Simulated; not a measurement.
# C12H16HfO2: single points with varied inputs

How do the results and run time of C12H16HfO2 respond when the settings are drawn wide?

Computed with an electronic-structure code, Gaussian basis. Level: the settings change from run to run.

### 1 The molecule

An earlier PBE0-D4 in a triple-zeta def2 set relaxation fixed the geometry. Hf takes a core potential in def2 sets; no spin-orbit term is included.

SMILES `C[C@@]12[C@H]3[C@H]4[C@H]5[C@@H]1[Hf]45321678([OH])([OH])[C@@H]2[C@H]1[C@H]6[C@@]7(C)[C@@H]28`, 31 atoms, charge 0, spin multiplicity 1.

Atoms are counted from 1 here; the program's logs count them from 0.

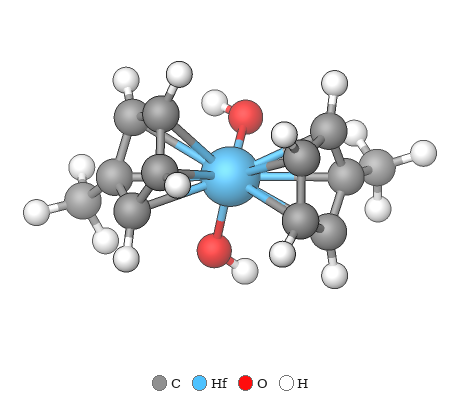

The geometry (carbon grey, hafnium blue, oxygen red, hydrogen white).

### 2 BHLYP/def2-TZVP

This run has atoms shaken by 0.15 Å, finite nuclei, D3(BJ) with three-body dispersion.

File in.yaml:

```yaml
crystal:
  periodic: [false, false, false]
  atoms:
    - {symbol: C, position_ang: [-2.227883, 2.362208, 1.602001]}
    - {symbol: C, position_ang: [-1.295319, 1.995188, 0.646946]}
    - {symbol: C, position_ang: [-0.052205, 2.256360, 1.427514]}
    - {symbol: C, position_ang: [1.205833, 2.450108, 0.297577]}
    - {symbol: C, position_ang: [0.290597, 2.280131, -1.141631]}
    - {symbol: C, position_ang: [-1.318597, 2.035102, -0.571825]}
    - {symbol: Hf, position_ang: [-0.013227, 0.065816, -0.089258]}
    - {symbol: O, position_ang: [-1.464470, -0.717321, -1.363240]}
    - {symbol: O, position_ang: [-0.598822, -0.537055, 1.530565]}
    - {symbol: C, position_ang: [2.269464, -0.517836, -1.231496]}
    - {symbol: C, position_ang: [2.361637, -0.976646, 0.232383]}
    - {symbol: C, position_ang: [1.358905, -1.803649, 0.834040]}
    - {symbol: C, position_ang: [0.890574, -2.095696, -0.622825]}
    - {symbol: C, position_ang: [0.117109, -3.309172, -1.096025]}
    - {symbol: C, position_ang: [1.345155, -1.248761, -1.541544]}
    - {symbol: H, position_ang: [-3.157996, 2.021363, 1.016377]}
    - {symbol: H, position_ang: [-2.631021, 3.039874, 2.230144]}
    - {symbol: H, position_ang: [-2.378332, 1.151298, 2.290217]}
    - {symbol: H, position_ang: [0.376501, 2.182958, 2.334048]}
    - {symbol: H, position_ang: [2.330777, 2.185269, 0.361222]}
    - {symbol: H, position_ang: [0.837989, 2.330249, -2.014587]}
    - {symbol: H, position_ang: [-1.849602, 2.091724, -1.176028]}
    - {symbol: H, position_ang: [-2.260213, -0.174333, -1.154905]}
    - {symbol: H, position_ang: [-0.580004, -1.544255, 2.085857]}
    - {symbol: H, position_ang: [2.905373, 0.370818, -1.293890]}
    - {symbol: H, position_ang: [2.911866, -0.303475, 1.166814]}
    - {symbol: H, position_ang: [1.240312, -2.523529, 1.545577]}
    - {symbol: H, position_ang: [0.266991, -4.204077, -1.626340]}
    - {symbol: H, position_ang: [-1.095934, -3.047311, -1.545345]}
    - {symbol: H, position_ang: [-0.501263, -3.668062, -0.239143]}
    - {symbol: H, position_ang: [0.838476, -1.306011, -2.486282]}
basis:
  gaussian: {orbitals: def2-TZVP, nuclear_model: gaussian}
hamiltonian: {xc: {name: BHLYP}, dispersion: d3bjatm}
output: {forces: true}
```

The run is started by

```sh
dft run in.yaml --threads 11 --pin off --events-out ev --progress --plain --max-ram 174080MiB --backend cuda --devices 0, --max-vram 75GiB
```

The program printed, shortened:

```text
Functional definition: BHLYP
  name "BHLYP"
  cite "Becke, J. Chem. Phys. 98, 1372 (1993) doi:10.1063/1.464304"
  cite "Becke, Phys. Rev. A 38, 3098 (1988) doi:10.1103/PhysRevA.38.3098"
  cite "Lee, Yang & Parr, Phys. Rev. B 37, 785 (1988) doi:10.1103/PhysRevB.37.785"
[...]
4163 factors; their error is unknown
[...]
mean field -18083.77059813 eV, -664.5663118612 hartree, gradient 1.1e-5 eV, S^2 0.000000; 0 other end points of the search recorded, 0 dependent functions left out
[...]
reference -18083.77088159 eV, -664.5663222781 hartree; 58, 58 occupied and 512, 512 virtual orbitals, 4163 factors
Total energy: -18085.34955060 eV, -664.6243372943 hartree
Atom 0 at    -2.227883     2.362208     1.602001 Å, force    -8.395520   -10.286834     0.051959 eV/Å
Atom 1 at    -1.295319     1.995188     0.646946 Å, force     5.627144     4.881897    12.393010 eV/Å
Atom 2 at    -0.052205     2.256360     1.427514 Å, force     5.576907    -0.122384    -9.980738 eV/Å
Atom 3 at     1.205833     2.450108     0.297577 Å, force    -6.789587    -2.644638    -1.764120 eV/Å
Atom 4 at     0.290597     2.280131    -1.141631 Å, force    -0.702215    -0.190583     8.756746 eV/Å
Atom 5 at    -1.318597     2.035102    -0.571825 Å, force    20.768014     0.567900     3.911025 eV/Å
Atom 6 at    -0.013227     0.065816    -0.089258 Å, force     1.710370    -0.738524    -3.500805 eV/Å
[...]
Atom 15 at    -3.157996     2.021363     1.016377 Å, force    -0.052114     1.152069     0.997122 eV/Å
Atom 16 at    -2.631021     3.039874     2.230144 Å, force     0.682712     3.075837     1.598345 eV/Å
Atom 17 at    -2.378332     1.151298     2.290217 Å, force     0.690255     3.696314    -1.151846 eV/Å
Atom 18 at     0.376501     2.182958     2.334048 Å, force    -0.289571    -0.513003     3.259960 eV/Å
Atom 19 at     2.330777     2.185269     0.361222 Å, force    -2.307859     1.134714     0.036960 eV/Å
Atom 20 at     0.837989     2.330249    -2.014587 Å, force    -0.037838    -0.101011    -2.004014 eV/Å
Atom 21 at    -1.849602     2.091724    -1.176028 Å, force   -15.671289     1.398112   -16.326643 eV/Å
Atom 22 at    -2.260213    -0.174333    -1.154905 Å, force     1.015830    -1.235512    -0.723914 eV/Å
Atom 23 at    -0.580004    -1.544255     2.085857 Å, force    -0.348712     5.579752    -2.998670 eV/Å
Atom 24 at     2.905373     0.370818    -1.293890 Å, force    -0.856791    -0.739841    -1.609100 eV/Å
Atom 25 at     2.911866    -0.303475     1.166814 Å, force    -0.743228    -1.542904    -3.340650 eV/Å
Atom 26 at     1.240312    -2.523529     1.545577 Å, force    -0.063775    -0.865592     2.048614 eV/Å
Atom 27 at     0.266991    -4.204077    -1.626340 Å, force     1.970689    -0.376861    -0.814165 eV/Å
Atom 28 at    -1.095934    -3.047311    -1.545345 Å, force     3.853614     0.239008     0.285901 eV/Å
Atom 29 at    -0.501263    -3.668062    -0.239143 Å, force     1.300245    -0.256168     0.233806 eV/Å
Atom 30 at     0.838476    -1.306011    -2.486282 Å, force     0.189642    -0.049696    -0.452217 eV/Å
Dipole moment:     0.072561     0.122809     0.398749 e Å
```

Wall time 4.2 s (1 × H100 with 11 threads of AMD EPYC 7R13, shared host).

Largest force 22.674 eV/Å, dipole 2.03 D.

### 3 wB97/ANO-RCC-VTZP

This run has atoms shaken by 0.08 Å.

File in.yaml:

```yaml
crystal:
  periodic: [false, false, false]
  atoms:
    - {symbol: C, position_ang: [-2.477502, 2.089697, 1.709597]}
    - {symbol: C, position_ang: [-1.260244, 2.330063, 0.664922]}
    - {symbol: C, position_ang: [0.174364, 2.259279, 1.204254]}
    - {symbol: C, position_ang: [0.981248, 2.231242, 0.255413]}
    - {symbol: C, position_ang: [0.460595, 2.368636, -0.981109]}
    - {symbol: C, position_ang: [-1.082612, 2.093571, -0.633264]}
    - {symbol: Hf, position_ang: [-0.035094, 0.075612, 0.030854]}
    - {symbol: O, position_ang: [-1.504192, -0.808575, -1.289292]}
    - {symbol: O, position_ang: [-0.841329, -0.515102, 1.755627]}
    - {symbol: C, position_ang: [2.144967, -0.502591, -1.065223]}
    - {symbol: C, position_ang: [2.345311, -0.901952, 0.379121]}
    - {symbol: C, position_ang: [1.618532, -1.987069, 0.451672]}
    - {symbol: C, position_ang: [1.085802, -2.413193, -0.686217]}
    - {symbol: C, position_ang: [-0.058702, -3.463795, -0.816448]}
    - {symbol: C, position_ang: [1.289083, -1.400249, -1.867107]}
    - {symbol: H, position_ang: [-3.328585, 2.068785, 0.863444]}
    - {symbol: H, position_ang: [-2.520019, 3.177770, 2.048819]}
    - {symbol: H, position_ang: [-2.287844, 1.363463, 2.197414]}
    - {symbol: H, position_ang: [0.388728, 2.056176, 2.304690]}
    - {symbol: H, position_ang: [2.265297, 2.308061, 0.267785]}
    - {symbol: H, position_ang: [0.706145, 2.311038, -2.160535]}
    - {symbol: H, position_ang: [-1.759297, 2.269385, -1.339527]}
    - {symbol: H, position_ang: [-2.337359, -0.181582, -1.205776]}
    - {symbol: H, position_ang: [-0.851378, -1.443165, 2.132031]}
    - {symbol: H, position_ang: [2.857976, 0.272393, -1.511503]}
    - {symbol: H, position_ang: [3.013185, -0.453164, 1.200851]}
    - {symbol: H, position_ang: [1.320339, -2.545294, 1.511322]}
    - {symbol: H, position_ang: [0.353198, -4.257706, -1.538370]}
    - {symbol: H, position_ang: [-0.915707, -3.047617, -1.660508]}
    - {symbol: H, position_ang: [-0.409390, -3.983540, -0.069330]}
    - {symbol: H, position_ang: [0.996805, -1.350889, -2.690997]}
basis:
  gaussian: {orbitals: ANO-RCC-VTZP}
hamiltonian: {xc: {name: wB97}}
output: {forces: true}
```

Same command.

The program printed:

```text
Functional definition: wB97
  name "wB97"
  cite "Chai & Head-Gordon, J. Chem. Phys. 128, 084106 (2008) doi:10.1063/1.2834918"
  cite "Becke, J. Chem. Phys. 107, 8554 (1997) doi:10.1063/1.475007"
  parameter omega = 0.4/bohr
  parameter cx1 = 1.13116
  parameter cx2 = -2.74915
  parameter cx3 = 12.0900
  parameter cx4 = -5.71642
  parameter css1 = -2.55352
  parameter css2 = 11.8926
  parameter css3 = -26.9452
  parameter css4 = 17.0927
  parameter cos1 = 3.99051
  parameter cos2 = -17.0066
  parameter cos3 = 1.07292
  parameter cos4 = 8.88211
  # The coefficients of nought are those of the uniform gas.
  exchange = spin_sum(e_x_unif_sr(omega)*poly(b97_u_x, 1, cx1, cx2, cx3, cx4)) + exact_x_lr(omega)
  correlation = spin_sum(e_c_pw_same_spin*poly(b97_u_same, 1, css1, css2, css3, css4))
      + integral(e_c_pw_opposite_spin*poly(b97_u_opposite, 1, cos1, cos2, cos3, cos4))
4811 factors; their error is unknown
1660 factors; integrals over basis functions are off by at most 1.5e-5 eV
mean field evaluation 1: about -427189.5928 eV, gradient 1.1e2 eV
mean field evaluation 2: about -427180.5591 eV, gradient 1.6e2 eV
mean field evaluation 4: about -427209.5569 eV, gradient 8.2e0 eV
mean field evaluation 8: about -427209.6497 eV, gradient 7.9e-1 eV
mean field evaluation 16: about -427209.5117 eV, gradient 2.3e-3 eV
mean field -427209.51172397 eV, -15699.6599828485 hartree, gradient 5.3e-5 eV, S^2 0.000000; 0 other end points of the search recorded, 0 dependent functions left out
the calculation of the forces begins
reference -427209.51169552 eV, -15699.6599818029 hartree; 88, 88 occupied and 660, 660 virtual orbitals, 4811 factors
Total energy: -427209.51169552 eV, -15699.6599818029 hartree
Relativity: scalar
Atom 0 at    -2.477502     2.089697     1.709597 Å, force    -2.085364    13.065416   -12.293653 eV/Å
Atom 1 at    -1.260244     2.330063     0.664922 Å, force     2.256619    -2.812813     5.977355 eV/Å
Atom 2 at     0.174364     2.259279     1.204254 Å, force    -8.315529    -0.635271     9.165799 eV/Å
Atom 3 at     0.981248     2.231242     0.255413 Å, force    13.405818     2.028774    -6.157039 eV/Å
Atom 4 at     0.460595     2.368636    -0.981109 Å, force    -5.798639    -2.614597    -4.521054 eV/Å
Atom 5 at    -1.082612     2.093571    -0.633264 Å, force     4.917613     2.637753    -1.890849 eV/Å
Atom 6 at    -0.035094     0.075612     0.030854 Å, force    -0.465976    -2.650892    -1.781175 eV/Å
Atom 7 at    -1.504192    -0.808575    -1.289292 Å, force    -1.374007     3.436247     1.652182 eV/Å
Atom 8 at    -0.841329    -0.515102     1.755627 Å, force     0.282961    -1.706123     0.654042 eV/Å
Atom 9 at     2.144967    -0.502591    -1.065223 Å, force     1.897502     1.249961    -1.158431 eV/Å
Atom 10 at     2.345311    -0.901952     0.379121 Å, force     2.394817     5.561090    -2.180133 eV/Å
Atom 11 at     1.618532    -1.987069     0.451672 Å, force    -2.561991    -5.360548     6.698986 eV/Å
Atom 12 at     1.085802    -2.413193    -0.686217 Å, force    -5.419038    -0.242215    -5.732689 eV/Å
Atom 13 at    -0.058702    -3.463795    -0.816448 Å, force     1.932498     2.614304    -9.331318 eV/Å
Atom 14 at     1.289083    -1.400249    -1.867107 Å, force     7.021989    -1.173447    20.505739 eV/Å
Atom 15 at    -3.328585     2.068785     0.863444 Å, force     1.194023    -0.656766     2.634610 eV/Å
Atom 16 at    -2.520019     3.177770     2.048819 Å, force    -0.375200    -1.906772     0.867015 eV/Å
Atom 17 at    -2.287844     1.363463     2.197414 Å, force     1.943029    -9.328906     6.962227 eV/Å
Atom 18 at     0.388728     2.056176     2.304690 Å, force    -0.261728     0.668654    -1.616221 eV/Å
Atom 19 at     2.265297     2.308061     0.267785 Å, force    -3.958317    -0.487299     0.613101 eV/Å
Atom 20 at     0.706145     2.311038    -2.160535 Å, force     0.198481     0.211473     3.481856 eV/Å
Atom 21 at    -1.759297     2.269385    -1.339527 Å, force    -3.005202     0.006793    -3.070826 eV/Å
Atom 22 at    -2.337359    -0.181582    -1.205776 Å, force     2.537432    -2.238118    -0.451172 eV/Å
Atom 23 at    -0.851378    -1.443165     2.132031 Å, force    -0.020833     2.010210    -0.906269 eV/Å
Atom 24 at     2.857976     0.272393    -1.511503 Å, force    -1.432811    -0.829039     0.572463 eV/Å
Atom 25 at     3.013185    -0.453164     1.200851 Å, force    -1.177926    -0.520097    -1.803101 eV/Å
Atom 26 at     1.320339    -2.545294     1.511322 Å, force     1.060160     1.342417    -2.945265 eV/Å
Atom 27 at     0.353198    -4.257706    -1.538370 Å, force    -0.211335     0.665721     1.126732 eV/Å
Atom 28 at    -0.915707    -3.047617    -1.660508 Å, force     2.081318    -0.819796     3.252175 eV/Å
Atom 29 at    -0.409390    -3.983540    -0.069330 Å, force    -2.056289    -2.123362     4.569284 eV/Å
Atom 30 at     0.996805    -1.350889    -2.690997 Å, force    -4.604073     0.607249   -12.894372 eV/Å
Dipole moment:     0.150803     0.413159     0.212096 e Å
```

Wall time 32 s (1 × H100 with 11 threads of AMD EPYC 7R13, shared host); peak host memory 4.4 GiB.

Largest force 21.706 eV/Å, dipole 2.35 D.

### 4 RPBE/ANO-RCC-VTZP

This run has multiplicity 3, D4 dispersion.

File in.yaml:

```yaml
crystal:
  periodic: [false, false, false]
  atoms:
    - {symbol: C, position_ang: [-2.407923, 2.147366, 1.569346]}
    - {symbol: C, position_ang: [-1.160914, 2.178692, 0.754153]}
    - {symbol: C, position_ang: [0.163464, 2.183535, 1.258527]}
    - {symbol: C, position_ang: [1.059176, 2.239150, 0.175071]}
    - {symbol: C, position_ang: [0.299502, 2.241674, -1.016866]}
    - {symbol: C, position_ang: [-1.064528, 2.217065, -0.650784]}
    - {symbol: Hf, position_ang: [-0.048262, -0.026320, 0.013801]}
    - {symbol: O, position_ang: [-1.479771, -0.694104, -1.205935]}
    - {symbol: O, position_ang: [-0.796016, -0.535005, 1.792856]}
    - {symbol: C, position_ang: [2.219635, -0.469094, -1.008522]}
    - {symbol: C, position_ang: [2.308677, -0.836284, 0.353404]}
    - {symbol: C, position_ang: [1.503553, -1.982282, 0.537447]}
    - {symbol: C, position_ang: [0.899361, -2.319268, -0.689678]}
    - {symbol: C, position_ang: [-0.023948, -3.458516, -0.954376]}
    - {symbol: C, position_ang: [1.342537, -1.368213, -1.642323]}
    - {symbol: H, position_ang: [-3.284259, 1.970248, 0.942757]}
    - {symbol: H, position_ang: [-2.557462, 3.099375, 2.086792]}
    - {symbol: H, position_ang: [-2.355490, 1.353672, 2.317368]}
    - {symbol: H, position_ang: [0.431080, 2.123820, 2.303525]}
    - {symbol: H, position_ang: [2.136405, 2.264263, 0.243371]}
    - {symbol: H, position_ang: [0.687619, 2.274639, -2.024470]}
    - {symbol: H, position_ang: [-1.898631, 2.213781, -1.337911]}
    - {symbol: H, position_ang: [-2.342850, -0.286136, -1.261907]}
    - {symbol: H, position_ang: [-0.858409, -1.442834, 2.086841]}
    - {symbol: H, position_ang: [2.725741, 0.360835, -1.478391]}
    - {symbol: H, position_ang: [2.897888, -0.343639, 1.113093]}
    - {symbol: H, position_ang: [1.363155, -2.507062, 1.471677]}
    - {symbol: H, position_ang: [0.467792, -4.223462, -1.562171]}
    - {symbol: H, position_ang: [-0.912526, -3.114131, -1.487302]}
    - {symbol: H, position_ang: [-0.344244, -3.930819, -0.023673]}
    - {symbol: H, position_ang: [1.029667, -1.330937, -2.675742]}
basis:
  gaussian: {orbitals: ANO-RCC-VTZP}
magnetization: {spin_polarized: true, initial_magnetization: 2}
hamiltonian: {xc: {name: RPBE}, dispersion: d4}
output: {forces: true}
```

Launched as before.

The program printed, shortened:

```text
Functional definition: RPBE
  name "RPBE"
  cite "Hammer, Hansen & Nørskov, Phys. Rev. B 59, 7413 (1999) doi:10.1103/PhysRevB.59.7413"
  cite "Perdew, Burke & Ernzerhof, Phys. Rev. Lett. 77, 3865 (1996) doi:10.1103/PhysRevLett.77.3865"
[...]
4811 factors; their error is unknown
[...]
mean field -427184.06318971 eV, -15698.7247664641 hartree, gradient 3.0e-6 eV, S^2 2.004619; 10 other end points of the search recorded, 0 dependent functions left out
[...]
reference -427184.06333993 eV, -15698.7247719845 hartree; 89, 87 occupied and 659, 661 virtual orbitals, 4811 factors
Total energy: -427187.25765018 eV, -15698.8421607212 hartree
Relativity: scalar
Atom 0 at    -2.407923     2.147366     1.569346 Å, force     0.106019    -0.024975    -0.308147 eV/Å
Atom 1 at    -1.160914     2.178692     0.754153 Å, force    -1.339546    -0.049473     0.606610 eV/Å
[...]
Atom 21 at    -1.898631     2.213781    -1.337911 Å, force    -0.133817     0.011705    -0.124616 eV/Å
Atom 22 at    -2.342850    -0.286136    -1.261907 Å, force    -0.659645    -0.008161     0.005579 eV/Å
Atom 23 at    -0.858409    -1.442834     2.086841 Å, force    -0.319851    -0.520188     0.245972 eV/Å
Atom 24 at     2.725741     0.360835    -1.478391 Å, force     0.217536     0.086704    -0.096536 eV/Å
Atom 25 at     2.897888    -0.343639     1.113093 Å, force     0.112755     0.028626     0.158391 eV/Å
Atom 26 at     1.363155    -2.507062     1.471677 Å, force    -0.007917    -0.088699     0.160566 eV/Å
Atom 27 at     0.467792    -4.223462    -1.562171 Å, force     0.145084    -0.211573    -0.228871 eV/Å
Atom 28 at    -0.912526    -3.114131    -1.487302 Å, force    -0.156932     0.060770    -0.180191 eV/Å
Atom 29 at    -0.344244    -3.930819    -0.023673 Å, force    -0.047451    -0.099115     0.188856 eV/Å
Atom 30 at     1.029667    -1.330937    -2.675742 Å, force    -0.003012    -0.033322    -0.149147 eV/Å
Dipole moment:     0.214226     0.115523    -0.055286 e Å
```

It took 47 s on 1 × H100 with 11 threads of AMD EPYC 7R13, shared host; peak host memory 3.4 GiB.

Largest force 1.945 eV/Å, dipole 1.20 D, ⟨S²⟩ 2.005.

### 5 B2GP-PLYP/def2-SVPD

in.yaml: that of step 4 with these lines changed.

```diff
@@ -35,5 +35,4 @@
 basis:
-  gaussian: {orbitals: ANO-RCC-VTZP}
-magnetization: {spin_polarized: true, initial_magnetization: 2}
-hamiltonian: {xc: {name: RPBE}, dispersion: d4}
+  gaussian: {orbitals: def2-SVPD}
+hamiltonian: {xc: {name: B2GP-PLYP}}
 output: {forces: true}
```

Same command.

The program printed, shortened:

```text
Functional definition: B2GP-PLYP
  name "B2GP-PLYP"
  cite "Karton, Tarnopolsky, Lamère, Schatz & Martin, J. Phys. Chem. A 112, 12868 (2008) doi:10.1021/jp801805p"
  cite "Becke, Phys. Rev. A 38, 3098 (1988) doi:10.1103/PhysRevA.38.3098"
  cite "Lee, Yang & Parr, Phys. Rev. B 37, 785 (1988) doi:10.1103/PhysRevB.37.785"
[...]
4450 factors; integrals over basis functions are off by at most 1.0e-3 eV
[...]
mean field -18046.97463810 eV, -663.2140852714 hartree, gradient 9.3e-6 eV, S^2 0.000000; 0 other end points of the search recorded, 0 dependent functions left out
14 core orbitals not correlated: weight in the atoms' cores, before any rotation towards them, 1.000 or more for the frozen orbitals, at most 0.000 for the correlated occupied ones
reference -18046.97485288 eV, -663.2140931644 hartree; 44, 44 occupied and 391, 391 virtual orbitals, 4450 factors
[...]
Atom 21 at    -1.898631     2.213781    -1.337911 Å, force    -0.156210     0.004599    -0.120589 eV/Å
Atom 22 at    -2.342850    -0.286136    -1.261907 Å, force    -0.165671     0.014380    -0.069004 eV/Å
Atom 23 at    -0.858409    -1.442834     2.086841 Å, force    -0.040876    -0.125792     0.121897 eV/Å
Atom 24 at     2.725741     0.360835    -1.478391 Å, force     0.104564     0.150217    -0.089236 eV/Å
Atom 25 at     2.897888    -0.343639     1.113093 Å, force     0.122014     0.084064     0.144716 eV/Å
Atom 26 at     1.363155    -2.507062     1.471677 Å, force    -0.025330    -0.102812     0.166595 eV/Å
Atom 27 at     0.467792    -4.223462    -1.562171 Å, force     0.060306    -0.097174    -0.074878 eV/Å
Atom 28 at    -0.912526    -3.114131    -1.487302 Å, force    -0.113206     0.035765    -0.074541 eV/Å
Atom 29 at    -0.344244    -3.930819    -0.023673 Å, force    -0.048334    -0.064215     0.120842 eV/Å
Atom 30 at     1.029667    -1.330937    -2.675742 Å, force    -0.051009    -0.003518    -0.194468 eV/Å
Dipole moment:     0.112567     0.060850    -0.029021 e Å
```

Run time: 8 s. Hardware: 1 × H100 with 11 threads of AMD EPYC 7R13, shared host; peak host memory 5.3 GiB.

Largest force 0.352 eV/Å, dipole 0.63 D.

(Continued in part 2 of 2.)
